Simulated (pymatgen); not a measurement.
# FeSb₂O₄ seen with X-rays and with neutrons

FeSb₂O₄ in the tetragonal space group P4₂/mbc, with a = 8.590 Å and c = 5.913 Å. The two patterns below are simulations from the same structure, for Cr Kα radiation (2.2910 Å) and neutrons of 1 Å (without magnetic scattering). The axis Q = 4π sin θ/λ doesn’t depend on the wavelength, so lines of the same planes stand at the same place.

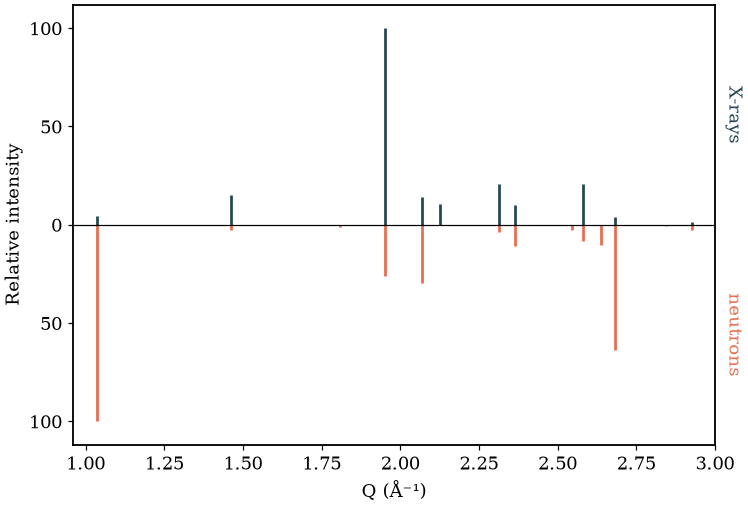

In the range that both cover, (211) (d = 3.221 Å) is the strongest line with X-rays and (110) (d = 6.074 Å) with neutrons. (110) goes from 4 % with X-rays to 100 % with neutrons. (211) goes from 100 % with X-rays to 26 % with neutrons. X-rays scatter from electrons, so Sb with 51 of them outweighs O with 8, and the atoms' scattering falls off towards high Q. Neutrons scatter from nuclei, without such a fall-off, and with scattering lengths that have nothing to do with the number of electrons: 5.6 fm for Sb, 9.4 fm for Fe and 5.8 fm for O. The X-ray pattern was computed with the atoms at rest, the neutron pattern with B factors of 1.0 to 1.7 Å². Both patterns are scaled to their strongest line in the range shown; lines under about 0.5 % are missing.

Measured cost of the runs behind these results (pymatgen, FeSb2O4), all on 1 thread of Arm Neoverse V1, shared host:

| run | wall time |
| --- | --- |
| X-ray powder pattern | 1.6 s |
| neutron powder pattern | 1.6 s |
